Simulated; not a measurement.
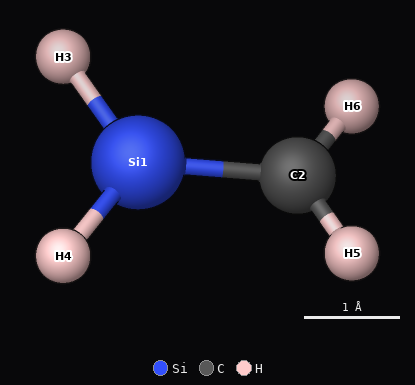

Figure 1. The starting structure (ball-and-stick view, seen at a tilt; atoms are numbered from 1 in the order of the input). Bond lengths as drawn: C–H 1.08 Å, C–Si 1.70 Å and H–Si 1.48 Å.

**Geometry relaxation of CH₄Si**

- system: CH₄Si
- method: RKS PBE0-D4/def2-TZVP

Figures and captions count atoms from 1; the log counts them from 0 in places.

### The input
```yaml
crystal:
  periodic: [false, false, false]
  atoms:
    - {symbol: Si, position_ang: [-1.375776, 0.990746, 1.443471]}
    - {symbol: C, position_ang: [-2.472658, 0.707383, 0.178287]}
    - {symbol: H, position_ang: [-1.145011, 0.018278, 2.532328]}
    - {symbol: H, position_ang: [-0.577753, 2.230735, 1.544927]}
    - {symbol: H, position_ang: [-2.636126, 1.426516, -0.615930]}
    - {symbol: H, position_ang: [-3.054864, -0.204568, 0.113888]}
basis:
  gaussian: {orbitals: def2-TZVP}
hamiltonian: {xc: pbe0, dispersion: d4}
relax: {f_tol: 0.005, max_steps: 200}
```

Run as:
```bash
dft run in.yaml --threads 4 --pin off --events-out ev --progress --plain --max-ram 9574MiB
```

### Output
```
Functional definition: PBE0
  name "PBE0"
  cite "Adamo & Barone, J. Chem. Phys. 110, 6158 (1999) doi:10.1063/1.478522"
  cite "Perdew, Burke & Ernzerhof, Phys. Rev. Lett. 77, 3865 (1996) doi:10.1103/PhysRevLett.77.3865"
  parent pbe
  parameter a = 0.25
  parameter kappa = 0.804
  parameter beta = 0.06672455060314922
  exchange = (1 - a)*pbe_x(kappa = kappa, mu = beta*pi^2/3) + a*exact_x
  correlation = pbe_c(beta = beta)
624 factors; their error is unknown
mean field evaluation 1: about -8965.4707 eV, gradient 5.8e1 eV
mean field evaluation 2: about -8947.8391 eV, gradient 8.4e1 eV
mean field evaluation 4: about -8973.8371 eV, gradient 3.3e0 eV
mean field evaluation 8: about -8973.9012 eV, gradient 2.1e-1 eV
mean field -8973.90130350 eV, -329.7847901750 hartree, gradient 3.9e-5 eV, S^2 0.000000; 0 other end points of the search recorded, 0 dependent functions left out
the calculation of the forces begins
reference -8973.90132945 eV, -329.7847911286 hartree; 12, 12 occupied and 80, 80 virtual orbitals, 624 factors
relax step   1: F+E_penalty+E_count = -8973.96894115 eV  Δ(F+E_penalty+E_count) = +0.000e0 eV  max|allowed force component| = 1.058e-2 eV/Å  Δτ_max = 0.0000 Å  (24 SCF iters, accepted)
these checks for a lower state are left out or cut short: starts, cluster_reference, orbital_swaps, neighbouring_geometries, increment
624 factors; their error is unknown
mean field evaluation 16: about -8973.8702 eV, gradient 2.2e-1 eV
mean field -8973.90130027 eV, -329.7847900561 hartree, gradient 6.9e-6 eV, S^2 0.000000; 0 other end points of the search recorded, 0 dependent functions left out
the calculation of the forces begins
reference -8973.90132622 eV, -329.7847910097 hartree; 12, 12 occupied and 80, 80 virtual orbitals, 624 factors
relax step   2: F+E_penalty+E_count = -8973.96893697 eV  Δ(F+E_penalty+E_count) = +4.176e-6 eV  max|allowed force component| = 8.601e-3 eV/Å  Δτ_max = 0.0018 Å  (21 SCF iters, rejected (line search))
these checks for a lower state are left out or cut short: starts, cluster_reference, orbital_swaps, neighbouring_geometries, increment
624 factors; their error is unknown
mean field -8973.90131217 eV, -329.7847904936 hartree, gradient 8.7e-6 eV, S^2 0.000000; 0 other end points of the search recorded, 0 dependent functions left out
the calculation of the forces begins
reference -8973.90133812 eV, -329.7847914472 hartree; 12, 12 occupied and 80, 80 virtual orbitals, 624 factors
relax step   3: F+E_penalty+E_count = -8973.96894794 eV  Δ(F+E_penalty+E_count) = -6.792e-6 eV  max|allowed force component| = 4.982e-4 eV/Å  Δτ_max = 0.0008 Å  (20 SCF iters, accepted)
624 factors; their error is unknown
mean field evaluation 32: about -8973.3056 eV, gradient 1.2e1 eV
```

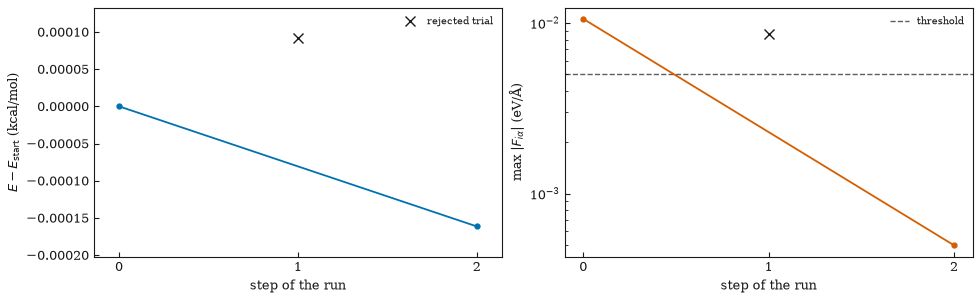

Figure 2. Progress of the relaxation, step by step (the first geometry is step 0 here and step 1 in the log). The atoms keep their places after the best rigid fit (all moves are under 0.005 Å). After 2 geometry steps the energy has fallen by next to nothing (0.0 kcal/mol). Largest force component: 0.011 eV/Å at the start, 0.0005 eV/Å at the end. The line search rejected the trial step at point 1 (counted from 0) and went back.

```
mean field -8973.90131217 eV, -329.7847904936 hartree, gradient 9.0e-6 eV, S^2 0.000000; 1 other end points of the search recorded, 0 dependent functions left out
the calculation of the forces begins
reference -8973.90133812 eV, -329.7847914472 hartree; 12, 12 occupied and 80, 80 virtual orbitals, 624 factors
Total energy: -8973.96897389 eV, -329.7872770157 hartree
Atom 0 at    -1.376146     0.991153     1.444113 Å, force    -0.000157    -0.000071    -0.000063 eV/Å
Atom 1 at    -2.472958     0.707285     0.178501 Å, force     0.000064     0.000498    -0.000235 eV/Å
Atom 2 at    -1.145014     0.018052     2.532506 Å, force    -0.000021    -0.000004    -0.000018 eV/Å
Atom 3 at    -0.577303     2.230812     1.544298 Å, force     0.000003     0.000018    -0.000102 eV/Å
Atom 4 at    -2.636111     1.426611    -0.615586 Å, force     0.000129    -0.000294     0.000435 eV/Å
Atom 5 at    -3.054655    -0.204824     0.113138 Å, force    -0.000018    -0.000147    -0.000018 eV/Å
Dipole moment:     0.101105     0.026173     0.116662 e Å
```

### Trajectory as extended XYZ (Å, eV, eV/Å), 3 frames, from step=1 to step=3
```
6
Properties=species:S:1:pos:R:3:forces:R:3 step=1 energy=-8973.96894
Si   -1.3758    0.9907    1.4435    0.0062   0.0058   0.0097
C    -2.4727    0.7074    0.1783   -0.0106  -0.0042  -0.0072
H    -1.1450    0.0183    2.5323   -0.0003  -0.0031   0.0008
H    -0.5778    2.2307    1.5449    0.0021   0.0011  -0.0018
H    -2.6361    1.4265   -0.6159    0.0005  -0.0012   0.0011
H    -3.0549   -0.2046    0.1139    0.0021   0.0016  -0.0025
6
Properties=species:S:1:pos:R:3:forces:R:3 step=2 energy=-8973.96894 accepted=F
Si   -1.3763    0.9912    1.4441    0.0038   0.0020   0.0038
C    -2.4739    0.7081    0.1792    0.0030  -0.0068  -0.0086
H    -1.1453    0.0181    2.5325   -0.0002  -0.0006   0.0003
H    -0.5768    2.2305    1.5442   -0.0012   0.0010   0.0006
H    -2.6362    1.4265   -0.6158   -0.0018   0.0013   0.0019
H    -3.0536   -0.2053    0.1128   -0.0035   0.0031   0.0020
6
Properties=species:S:1:pos:R:3:forces:R:3 step=3 energy=-8973.96895
Si   -1.3761    0.9912    1.4441   -0.0002  -0.0001  -0.0001
C    -2.4730    0.7073    0.1785    0.0001   0.0005  -0.0002
H    -1.1450    0.0181    2.5325    0.0000   0.0000   0.0000
H    -0.5773    2.2308    1.5443    0.0000   0.0000  -0.0001
H    -2.6361    1.4266   -0.6156    0.0001  -0.0003   0.0004
H    -3.0547   -0.2048    0.1131    0.0000  -0.0001   0.0000
```

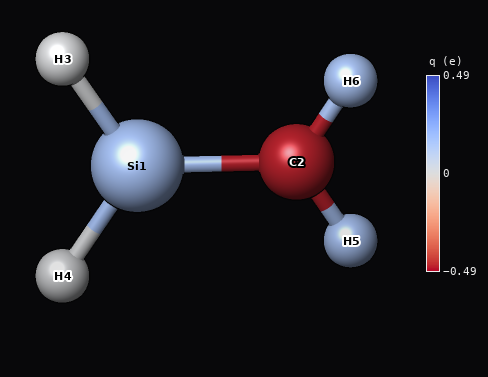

Figure 3. Mulliken charges, as the colour of each atom (ball-and-stick view, seen at a tilt; atoms are numbered from 1 in the order of the input; Mulliken charges depend strongly on the basis). By element: Si +0.15, C −0.46 and H +0.01 to +0.15 e.

### Summary

| quantity | value |
| --- | --- |
| outcome | converged |
| total energy | −8973.9690 eV |
| mean-field energy | −8973.9013 eV |
| dispersion energy | −0.0676 eV |
| SCF solution under orbital rotations | stable |
| largest force (length of the vector) at the end | 0.001 eV/Å |
| dipole moment | 0.75 D |
| hardware | 4 threads of Arm Neoverse V2, 23 GiB of memory available, shared host |
| wall time | 1.6 s (CPU time 5.3 s) |
| peak memory | 0.56 GiB |
